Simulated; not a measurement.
System: CsAgAs, space group P-6m2 (No. 187), 3 atoms in the cell.

```xyz
3
Lattice="4.4525 0.0000 0.0000 -2.2262 3.8560 0.0000 0.0000 0.0000 5.8939" Properties=species:S:1:pos:R:3 pbc="T T T"
Cs    2.2262    1.2853    2.9469
Ag    0.0000    0.0000    0.0000
As    0.0000    2.5706    0.0000
```

DFT PBE, scalar-relativistic, plane waves, PAW, no spin polarisation, 12×12×8 k mesh, Gaussian smearing of 0.1 eV.

Predict the main features of the band structure and density of states. The path is Γ–M–K–Γ–A–L–H–A|L–M|H–K.

A metal: 2 bands cross the Fermi level along this path. At A the nearest levels lie 1.80 eV below and 1.45 eV above the Fermi level. The density of states at the Fermi level isn't well fixed here: it changes fast, and within 0.3 eV it runs from 0.73 to 4.8 per eV and cell. Over the range shown, the centre of the Ag 4d weight lies 3.8 eV below the Fermi level, and the shell is essentially full.

The structure is an invented one, so it need not be a known or stable phase.

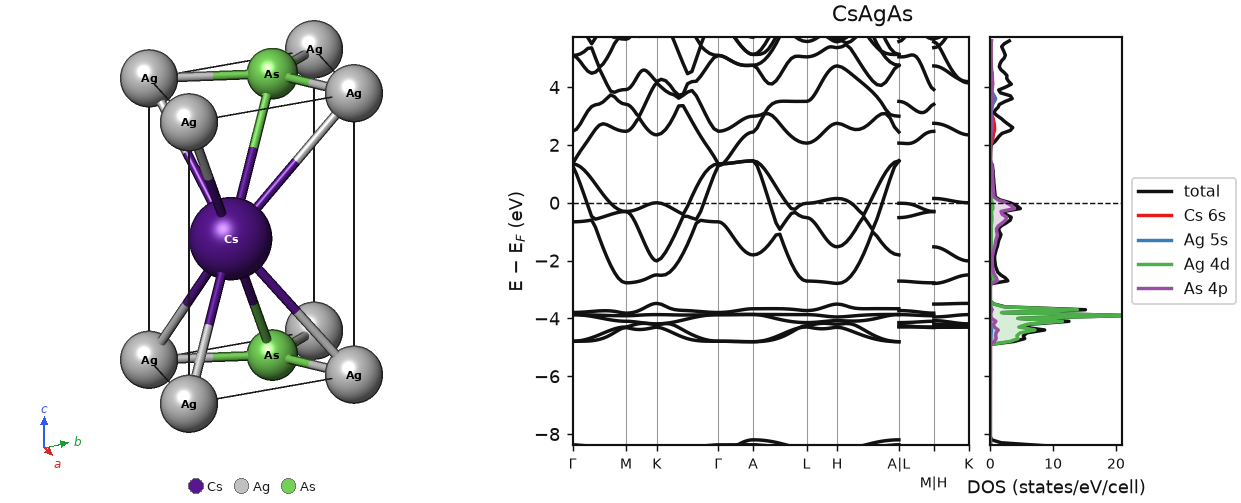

Band structure and density of states, beside the structure. Energies are counted from the Fermi level. The partial curves are projected on Löwdin-orthogonalised atomic shells; they sum to less than the total at higher energies, where shells without a projector contribute.

The PBE single point behind this (3 atoms in its input) took 1.7 min on one thread of Arm Neoverse V2, with a peak memory of 0.58 GiB. Command: `dft run input.yaml --threads 1 --pin off --max-ram 2048MiB --backend cpu --events-out ev --progress --plain --runs-dir out`. The host was shared with other jobs. The program was a development build.
